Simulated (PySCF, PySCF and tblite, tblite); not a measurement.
# C8H10O: conformers and averaged spectra, part 2 of 3

PySCF and tblite. Atoms count from 0.

### 9 Couplings, conformer 1: B3LYP/pcSseg-1+pcJ-1

The job: settings as JSON, then the geometry in Å.

```
{"job": {"xc": "B3LYP", "basis": {"default": "pcSseg-1", "H": "pcJ-1"}, "nuclei": ["H", "F", "P", "Si", "B"], "kind": "j"}, "charge": 0, "multiplicity": 1}
C      2.645197     0.168093    -1.054860
C      2.011073    -0.983217    -0.300922
O      1.109509    -0.554325     0.694838
C     -0.132359    -0.145270     0.358291
C     -0.918942     0.347264     1.409646
C     -2.216441     0.779843     1.171471
C     -2.756408     0.732688    -0.116325
C     -1.975370     0.242629    -1.157873
C     -0.668702    -0.195583    -0.934067
H      1.899571     0.750427    -1.615744
H      3.392249    -0.209389    -1.769539
H      3.149838     0.849965    -0.354857
H      2.781531    -1.550450     0.241119
H      1.517721    -1.693155    -0.988613
H     -0.480102     0.375525     2.408794
H     -2.814740     1.160776     2.002554
H     -3.775757     1.076308    -0.302772
H     -2.380968     0.199383    -2.171975
H     -0.081429    -0.571434    -1.772405
```

What it wrote:

```text
coarse grid: 15976 points
cycle   1  E = -385.8921132865  dE =  1.295e+00  |g| = 6.477e-01  |ddm| = 3.868e+00
cycle   2  E = -385.8323618001  dE =  5.975e-02  |g| = 8.697e-01  |ddm| = 1.375e+00
cycle   3  E = -385.9791957840  dE = -1.468e-01  |g| = 1.369e-01  |ddm| = 8.668e-01
cycle   4  E = -385.9825733026  dE = -3.378e-03  |g| = 4.244e-02  |ddm| = 1.312e-01
cycle   5  E = -385.9829482281  dE = -3.749e-04  |g| = 1.202e-02  |ddm| = 4.396e-02
cycle   6  E = -385.9829757905  dE = -2.756e-05  |g| = 6.284e-03  |ddm| = 1.703e-02
cycle   7  E = -385.9829865574  dE = -1.077e-05  |g| = 1.133e-03  |ddm| = 6.674e-03
cycle   8  E = -385.9829868798  dE = -3.224e-07  |g| = 2.205e-04  |ddm| = 1.070e-03
final grid: 154592 points
cycle   9  E = -386.0662958555  dE = -5.370e-05  |g| = 7.345e-03  |ddm| = 4.104e-02
cycle  10  E = -386.0662860765  dE =  9.779e-06  |g| = 1.015e-02  |ddm| = 1.252e-02
cycle  11  E = -386.0663079913  dE = -2.191e-05  |g| = 1.761e-03  |ddm| = 8.154e-03
cycle  12  E = -386.0663086293  dE = -6.379e-07  |g| = 2.581e-04  |ddm| = 1.943e-03
cycle  13  E = -386.0663086395  dE = -1.022e-08  |g| = 1.604e-04  |ddm| = 4.015e-04
cycle  14  E = -386.0663086461  dE = -6.639e-09  |g| = 3.885e-05  |ddm| = 1.685e-04
cycle  15  E = -386.0663086465  dE = -3.687e-10  |g| = 9.176e-06  |ddm| = 3.896e-05
converged SCF energy = -386.0663086465

Indirect spin-spin couplings (Hz)
  i      j    bonds     total        FC       PSO       DSO        SD
  9 H   10 H    2    -14.857   -14.753     2.301    -2.405         -
  9 H   11 H    2    -13.587   -13.496     2.180    -2.271         -
  9 H   12 H    3     16.362    16.794     2.328    -2.760         -
  9 H   13 H    3      5.024     5.121     0.260    -0.357         -
  9 H   18 H    6      0.389    -0.048    -2.111     2.547         -
 10 H   11 H    2    -14.882   -14.747     2.401    -2.536         -
 10 H   12 H    3      2.476     2.568     0.340    -0.432         -
 10 H   13 H    3      1.904     1.963     0.296    -0.355         -
 10 H   18 H    6      0.265     0.248    -0.137     0.154         -
 11 H   12 H    3      5.484     5.586     0.331    -0.434         -
 11 H   13 H    3     15.224    15.644     2.311    -2.731         -
 12 H   13 H    2    -14.298   -14.210     1.709    -1.797         -
 12 H   16 H    7     -0.190    -0.014     0.813    -0.989         -
 12 H   18 H    5     -0.379    -0.221     0.901    -1.059         -
 13 H   14 H    5     -0.255    -0.054     1.023    -1.224         -
 13 H   15 H    6     -0.200    -0.018     0.798    -0.980         -
 13 H   16 H    7     -0.231    -0.076     0.636    -0.792         -
 13 H   18 H    5     -0.299    -0.857    -2.739     3.297         -
 14 H   15 H    3      9.276     9.497     0.113    -0.333         -
 14 H   16 H    4      0.682     0.997     1.462    -1.777         -
 14 H   17 H    5      0.194     0.519     1.478    -1.803         -
 14 H   18 H    4      2.379     2.702     1.571    -1.895         -
 15 H   16 H    3      8.048     8.276     0.206    -0.434         -
 15 H   17 H    4      1.223     1.543     1.506    -1.825         -
 15 H   18 H    5      0.190     0.514     1.431    -1.755         -
 16 H   17 H    3      8.255     8.494     0.178    -0.418         -
 16 H   18 H    4      0.499     0.800     1.397    -1.698         -
 17 H   18 H    3      9.327     9.508    -0.110    -0.071         -
```

Run time: 60 s. Hardware: 1 thread of Arm Neoverse V2, shared host; peak memory 1.1 GiB.

Key values: HOMO -6.12 eV, LUMO -0.33 eV; dipole 1.50 D.

### 10 Couplings, conformer 2: B3LYP/pcSseg-1+pcJ-1

The job: settings as JSON, then the geometry in Å.

```
{"job": {"xc": "B3LYP", "basis": {"default": "pcSseg-1", "H": "pcJ-1"}, "nuclei": ["H", "F", "P", "Si", "B"], "kind": "j"}, "charge": 0, "multiplicity": 1}
C      3.336633    -0.117400     0.209569
C      2.023034    -0.526224    -0.408554
O      1.006174    -0.304948     0.539899
C     -0.269591    -0.603433     0.220963
C     -0.675035    -1.120583    -1.014861
C     -2.026488    -1.393712    -1.237886
C     -2.977878    -1.159947    -0.250394
C     -2.565981    -0.643444     0.981153
C     -1.226839    -0.367032     1.218707
H      3.316235     0.945825     0.491392
H      4.159796    -0.273757    -0.502619
H      3.539275    -0.709941     1.113505
H      2.043018    -1.593163    -0.701642
H      1.822008     0.061020    -1.325255
H      0.048902    -1.313229    -1.807137
H     -2.331820    -1.798194    -2.205720
H     -4.031904    -1.376926    -0.434896
H     -3.300068    -0.454119     1.768675
H     -0.885573     0.036154     2.174211
```

What it wrote:

```text
coarse grid: 15976 points
cycle   1  E = -385.8947151823  dE =  1.300e+00  |g| = 6.492e-01  |ddm| = 3.866e+00
cycle   2  E = -385.8277420514  dE =  6.697e-02  |g| = 8.899e-01  |ddm| = 1.501e+00
cycle   3  E = -385.9823112830  dE = -1.546e-01  |g| = 1.365e-01  |ddm| = 9.759e-01
cycle   4  E = -385.9857128322  dE = -3.402e-03  |g| = 4.225e-02  |ddm| = 1.336e-01
cycle   5  E = -385.9860812855  dE = -3.685e-04  |g| = 1.260e-02  |ddm| = 4.266e-02
cycle   6  E = -385.9861138806  dE = -3.260e-05  |g| = 5.849e-03  |ddm| = 1.729e-02
cycle   7  E = -385.9861231600  dE = -9.279e-06  |g| = 1.267e-03  |ddm| = 6.380e-03
final grid: 154592 points
cycle   8  E = -386.0687246675  dE = -5.402e-05  |g| = 7.098e-03  |ddm| = 4.315e-02
cycle   9  E = -386.0687160236  dE =  8.644e-06  |g| = 9.621e-03  |ddm| = 1.190e-02
cycle  10  E = -386.0687363105  dE = -2.029e-05  |g| = 1.421e-03  |ddm| = 7.198e-03
cycle  11  E = -386.0687367073  dE = -3.968e-07  |g| = 1.894e-04  |ddm| = 1.452e-03
cycle  12  E = -386.0687367140  dE = -6.648e-09  |g| = 6.082e-05  |ddm| = 1.996e-04
cycle  13  E = -386.0687367146  dE = -6.806e-10  |g| = 3.204e-05  |ddm| = 7.934e-05
cycle  14  E = -386.0687367149  dE = -2.544e-10  |g| = 8.392e-06  |ddm| = 3.594e-05
converged SCF energy = -386.0687367149

Indirect spin-spin couplings (Hz)
  i      j    bonds     total        FC       PSO       DSO        SD
  9 H   10 H    2    -14.571   -14.415     2.455    -2.611         -
  9 H   11 H    2    -13.259   -13.134     2.355    -2.481         -
  9 H   12 H    3     15.664    16.096     2.355    -2.788         -
  9 H   13 H    3      5.313     5.417     0.296    -0.400         -
 10 H   11 H    2    -14.527   -14.370     2.459    -2.616         -
 10 H   12 H    3      2.254     2.338     0.309    -0.393         -
 10 H   13 H    3      2.273     2.356     0.304    -0.387         -
 10 H   14 H    6      0.204     0.226     0.184    -0.206         -
 11 H   12 H    3      5.335     5.439     0.295    -0.399         -
 11 H   13 H    3     15.649    16.082     2.356    -2.788         -
 12 H   13 H    2    -10.142   -10.123     1.646    -1.665         -
 12 H   16 H    7     -0.271    -0.118     0.624    -0.777         -
 12 H   17 H    6     -0.191    -0.016     0.762    -0.936         -
 12 H   18 H    5     -0.250    -0.061     0.923    -1.111         -
 13 H   16 H    7     -0.273    -0.120     0.627    -0.779         -
 13 H   17 H    6     -0.190    -0.015     0.765    -0.940         -
 13 H   18 H    5     -0.252    -0.062     0.931    -1.120         -
 14 H   15 H    3      9.255     9.445    -0.060    -0.131         -
 14 H   16 H    4      0.512     0.818     1.415    -1.721         -
 14 H   17 H    5      0.178     0.505     1.444    -1.770         -
 14 H   18 H    4      2.362     2.687     1.583    -1.909         -
 15 H   16 H    3      8.274     8.516     0.182    -0.424         -
 15 H   17 H    4      1.207     1.527     1.509    -1.829         -
 15 H   18 H    5      0.205     0.531     1.479    -1.805         -
 16 H   17 H    3      8.049     8.276     0.207    -0.434         -
 16 H   18 H    4      0.682     0.997     1.464    -1.779         -
 17 H   18 H    3      9.296     9.518     0.116    -0.338         -
```

Run time: 60 s. Hardware: 1 thread of Arm Neoverse V2, shared host; peak memory 1.1 GiB.

Key values: HOMO -6.15 eV, LUMO -0.32 eV; dipole 1.41 D.

### 11 Averages: properties at PBE0/pcSseg-1 in chloroform

The job: settings as JSON, then the geometry in Å.

```
{"job": {"study": "conf", "smiles": "CCOc1ccccc1", "search": {"seed": 9619, "n_embed": 90, "ff_keep": 18, "window": 3.0, "nmax": 8, "temps": [220, 260, 298.15, 340, 380], "t_ref": 298.15, "order": 0.001, "geom": true}, "level": {"nmr": {"xc": "PBE0", "basis": "pcSseg-1", "solvent": "chloroform"}, "sp": {"xc": "PBE0", "basis": "def2-SVPD", "solvent": "chloroform"}, "j": {"xc": "B3LYP", "basis": {"default": "pcSseg-1", "H": "pcJ-1"}, "nuclei": ["H", "F", "P", "Si", "B"], "top": 4}}, "kind": "conf"}, "charge": 0, "multiplicity": 1}
C      3.336633    -0.117400     0.209569
C      2.023034    -0.526224    -0.408554
O      1.006174    -0.304948     0.539899
C     -0.269591    -0.603433     0.220963
C     -0.675035    -1.120583    -1.014861
C     -2.026488    -1.393712    -1.237886
C     -2.977878    -1.159947    -0.250394
C     -2.565981    -0.643444     0.981153
C     -1.226839    -0.367032     1.218707
H      3.316235     0.945825     0.491392
H      4.159796    -0.273757    -0.502619
H      3.539275    -0.709941     1.113505
H      2.043018    -1.593163    -0.701642
H      1.822008     0.061020    -1.325255
H      0.048902    -1.313229    -1.807137
H     -2.331820    -1.798194    -2.205720
H     -4.031904    -1.376926    -0.434896
H     -3.300068    -0.454119     1.768675
H     -0.885573     0.036154     2.174211
```

What it wrote:

```text
conformer  sym    E(xTB)   E(DFT)   G(298.15 K)  weight  dipole/D
    1     C1      0.000    0.980    0.898   0.1800    1.847
    2     Cs      0.100    0.000    0.000   0.8200    1.738

mean shielding (ppm) by class
class atoms           220 K      260 K   298.15 K      340 K      380 K
  0 C  0            168.373    168.502    168.617    168.729    168.823
  1 C  1            121.573    121.626    121.673    121.719    121.758
  2 O  2            203.493    203.566    203.631    203.695    203.748
  3 C  3             20.366      20.42     20.467     20.514     20.553
  4 C  4,8           66.646     66.627      66.61     66.594      66.58
  5 C  5,7           49.003     49.002     49.001       49.0     48.999
  6 C  6             59.691      59.71     59.727     59.744     59.758
  7 H  9,10,11       29.771      29.78     29.789     29.797     29.804
  8 H  12,13         27.449      27.43     27.413     27.397     27.383
  9 H  14,18         24.231     24.231     24.231     24.231      24.23
 10 H  15,17         23.717     23.718     23.719      23.72      23.72
 11 H  16            24.124     24.125     24.127     24.129      24.13
```

The search (ETKDG and KDG, MMFF94s, GFN2-xTB) embedded 90 structures, kept 2 distinct ones after the force field and 2 after xTB; 2 were carried on (window 3.0 kcal/mol at the search's own energies). Energies: PBE0/def2-SVPD in chloroform with D3(BJ).

Conformer by conformer (298 K):

| no. | group | mirror pair | ΔE xTB | ΔE DFT | ΔG | weight (%) | μ (D) | C0–C1–O2–C3 (°) | C1–O2–C3–C4 (°) | A, B, C (GHz) |
| --- | --- | --- | --- | --- | --- | --- | --- | --- | --- | --- |
| 1 | C1 | yes | 0.00 | 0.98 | 0.90 | 18.0 | 1.85 | 78 | -176 | 3.88, 1.07, 0.90 |
| 2 | Cs | no | 0.10 | 0.00 | 0.00 | 82.0 | 1.74 | -180 | 0 | 4.88, 0.93, 0.79 |

Energies in kcal/mol. ΔG holds xTB vibrations and rotation, symmetry numbers and mirror pairs.

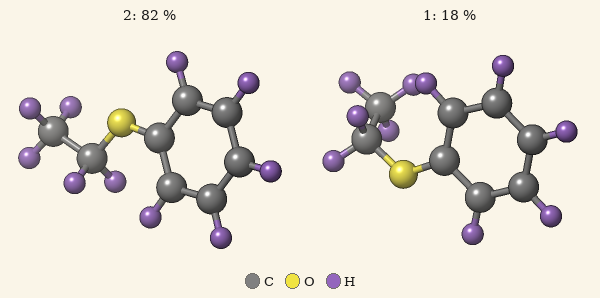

Conformers, most populated first.

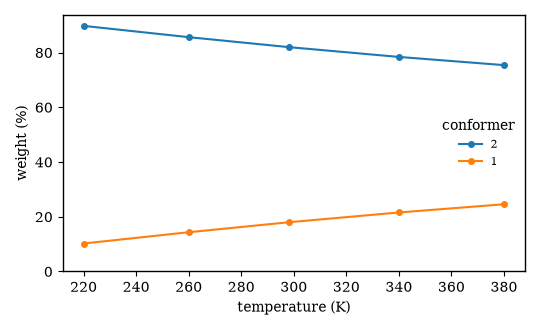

Weights against temperature.

How the weights hang on the way they are made:

```csv
scheme,2,1,mean μ (D)
DFT free energy,82,18,1.76
"DFT energy, symmetry counted",72,28,1.77
DFT energy alone,84,16,1.76
"xTB energy, symmetry counted",30,70,1.81
xTB free energy,42,58,1.80
lowest conformer only,100,0,1.74
equal weights,50,50,1.79
```

Shifts against references run at the same level (13C TMS 185.2, 17O H2O 341.0, 1H TMS 31.25 ppm of shielding), by class of atoms, at 298 K:

```
       atoms                         environment  no. 2  no. 1  average  measured
          C3      aromatic carbon bearing oxygen  164.9  163.6    164.7         –
      C5, C7                         aromatic CH  136.2  136.2    136.2         –
          C6                         aromatic CH  125.5  125.1    125.4         –
      C4, C8                         aromatic CH  118.5  118.9    118.6         –
          C1                 sp3 CH2 bonded to O   63.7   62.4     63.5      63.2
          C0                       methyl carbon   17.1   14.0     16.5      14.9
    H15, H17          hydrogen on an aromatic CH   7.53   7.51     7.53         –
         H16          hydrogen on an aromatic CH   7.13   7.08     7.12         –
    H14, H18          hydrogen on an aromatic CH   7.02   7.02     7.02         –
    H12, H13  hydrogen on an sp3 CH2 bonded to O   3.75   4.21     3.83      3.98
H9, H10, H11         hydrogen on a methyl carbon   1.50   1.27     1.46      1.38
          O2                        ether oxygen  137.7  135.9    137.3         –
```

Measured: solution, not stated per compound (mostly CDCl3 or CCl4); Pretsch, Buehlmann, Badertscher, Structure Determination of Organic Compounds, 4th ed. (2009).

Couplings (Hz, B3LYP/pcSseg-1+pcJ-1; one pair named for each class, the eight largest averages at most for each number of bonds), from conformers that hold 100 % of the weight:

```csv
pair,bonds,no. 2,no. 1,average
H9–H10,2,-14.1,-14.4,-14.2
H12–H13,2,-10.1,-14.3,-10.9
H14–H15,3,9.3,9.3,9.3
H15–H16,3,8.2,8.2,8.2
H9–H12,3,7.8,7.8,7.8
H14–H18,4,2.4,2.4,2.4
H15–H17,4,1.2,1.2,1.2
H14–H16,4,0.6,0.6,0.6
```

Effective distances for nuclear Overhauser effects, ⟨r⁻⁶⟩^(−1/6) as a mean over all pairs of two classes, so longer than the nearest pair where a class holds remote atoms (Å): H15···H16 2.49; H12···H14 2.58; H9···H12 2.62; H14···H15 2.78; H9···H14 3.92.

### 12 Shieldings, conformer 1: B97-2/pcSseg-1

The job: settings as JSON, then the geometry in Å.

```
{"job": {"xc": "B97-2", "basis": "pcSseg-1", "scf": {"guess": "atom"}, "kind": "nmr", "pop": false}, "charge": 0, "multiplicity": 1}
C      2.645197     0.168093    -1.054860
C      2.011073    -0.983217    -0.300922
O      1.109509    -0.554325     0.694838
C     -0.132359    -0.145270     0.358291
C     -0.918942     0.347264     1.409646
C     -2.216441     0.779843     1.171471
C     -2.756408     0.732688    -0.116325
C     -1.975370     0.242629    -1.157873
C     -0.668702    -0.195583    -0.934067
H      1.899571     0.750427    -1.615744
H      3.392249    -0.209389    -1.769539
H      3.149838     0.849965    -0.354857
H      2.781531    -1.550450     0.241119
H      1.517721    -1.693155    -0.988613
H     -0.480102     0.375525     2.408794
H     -2.814740     1.160776     2.002554
H     -3.775757     1.076308    -0.302772
H     -2.380968     0.199383    -2.171975
H     -0.081429    -0.571434    -1.772405
```

What it wrote:

```text
final grid: 154592 points
cycle   1  E = -385.4837496594  dE =  2.846e+00  |g| = 1.265e+00  |ddm| = 4.365e+00
cycle   2  E = -385.4215166714  dE =  6.223e-02  |g| = 1.349e+00  |ddm| = 2.563e+00
cycle   3  E = -385.9008264814  dE = -4.793e-01  |g| = 9.090e-02  |ddm| = 1.495e+00
cycle   4  E = -385.9014724322  dE = -6.460e-04  |g| = 6.727e-02  |ddm| = 1.318e-01
cycle   5  E = -385.9026493705  dE = -1.177e-03  |g| = 1.941e-02  |ddm| = 8.502e-02
cycle   6  E = -385.9027515226  dE = -1.022e-04  |g| = 5.305e-03  |ddm| = 2.354e-02
cycle   7  E = -385.9027571015  dE = -5.579e-06  |g| = 1.373e-03  |ddm| = 5.270e-03
cycle   8  E = -385.9027574188  dE = -3.173e-07  |g| = 4.532e-04  |ddm| = 1.547e-03
cycle   9  E = -385.9027574666  dE = -4.773e-08  |g| = 1.054e-04  |ddm| = 4.921e-04
cycle  10  E = -385.9027574689  dE = -2.370e-09  |g| = 4.319e-05  |ddm| = 1.297e-04
cycle  11  E = -385.9027574694  dE = -4.757e-10  |g| = 1.705e-05  |ddm| = 5.468e-05
converged SCF energy = -385.9027574694

GIAO shielding tensors (ppm)
atom      isotropic    diamagn.    paramagn.     s11        s22        s33       span
  0 C      169.586     248.484     -78.897    151.481    173.930    183.348     31.867
  1 C      122.371     244.706    -122.335     88.429    114.224    164.460     76.031
  2 O      204.015     400.659    -196.644    124.557    213.102    274.386    149.829
  3 C       24.219     254.901    -230.682    -60.744     16.351    117.048    177.792
  4 C       63.268     253.131    -189.863    -24.761     53.724    160.841    185.603
  5 C       51.266     253.398    -202.132    -57.006     39.126    171.679    228.685
  6 C       62.273     254.113    -191.840    -40.862     53.074    174.608    215.470
  7 C       52.197     253.076    -200.879    -56.447     40.978    172.059    228.506
  8 C       73.734     258.817    -185.082    -12.592     54.589    179.206    191.798
  9 H       29.629      31.570      -1.941     24.161     31.263     33.462      9.301
 10 H       30.570      27.107       3.463     26.845     27.353     37.513     10.669
 11 H       30.174      29.266       0.908     26.163     28.102     36.257     10.094
 12 H       27.312      28.774      -1.462     22.063     27.218     32.654     10.592
 13 H       27.271      31.343      -4.072     24.421     26.184     31.206      6.785
 14 H       24.417      32.179      -7.762     20.519     24.294     28.438      7.919
 15 H       24.078      29.409      -5.331     20.759     24.758     26.716      5.957
 16 H       24.502      29.081      -4.579     21.280     25.567     26.660      5.380
 17 H       24.118      30.204      -6.086     20.650     24.524     27.181      6.531
 18 H       24.760      34.422      -9.662     20.333     23.873     30.074      9.741
```

Wall time 33 s (1 thread of Arm Neoverse V2, shared host); peak memory 1 GiB.

In short: HOMO -6.12 eV, LUMO -0.20 eV; dipole 1.53 D.

### 13 Single-point energy, conformer 1: wB97X/pcseg-1

Changed since step 12:

```diff
@@ -1,2 +1,2 @@
-{"job": {"xc": "B97-2", "basis": "pcSseg-1", "scf": {"guess": "atom"}, "kind": "nmr", "pop": false}, "charge": 0, "multiplicity": 1}
+{"job": {"xc": "wB97X", "basis": "pcseg-1", "kind": "sp"}, "charge": 0, "multiplicity": 1}
 C      2.645197     0.168093    -1.054860
```

What it wrote:

```text
coarse grid: 15976 points
cycle   1  E = -385.7732906345  dE =  1.907e+00  |g| = 5.138e-01  |ddm| = 4.502e+00
cycle   2  E = -385.7948848566  dE = -2.159e-02  |g| = 4.780e-01  |ddm| = 9.241e-01
cycle   3  E = -385.8343808308  dE = -3.950e-02  |g| = 6.950e-02  |ddm| = 3.882e-01
cycle   4  E = -385.8353106030  dE = -9.298e-04  |g| = 2.860e-02  |ddm| = 9.763e-02
cycle   5  E = -385.8355059365  dE = -1.953e-04  |g| = 5.620e-03  |ddm| = 3.869e-02
cycle   6  E = -385.8355141630  dE = -8.226e-06  |g| = 1.853e-03  |ddm| = 9.267e-03
final grid: 154592 points
cycle   7  E = -385.9061773809  dE = -1.033e-04  |g| = 4.036e-03  |ddm| = 5.059e-02
cycle   8  E = -385.9061799869  dE = -2.606e-06  |g| = 2.969e-03  |ddm| = 7.356e-03
cycle   9  E = -385.9061819326  dE = -1.946e-06  |g| = 7.438e-04  |ddm| = 3.071e-03
cycle  10  E = -385.9061820870  dE = -1.545e-07  |g| = 1.435e-04  |ddm| = 1.071e-03
cycle  11  E = -385.9061820938  dE = -6.791e-09  |g| = 5.260e-05  |ddm| = 2.044e-04
cycle  12  E = -385.9061820958  dE = -1.920e-09  |g| = 2.279e-05  |ddm| = 1.338e-04
cycle  13  E = -385.9061820962  dE = -4.894e-10  |g| = 1.295e-05  |ddm| = 6.241e-05
converged SCF energy = -385.9061820962
```

Wall time 14 s (1 thread of Arm Neoverse V2, shared host); peak memory 0.9 GiB.

In short: HOMO -8.52 eV, LUMO 1.85 eV; dipole 1.54 D.

(Continued in part 3 of 3.)
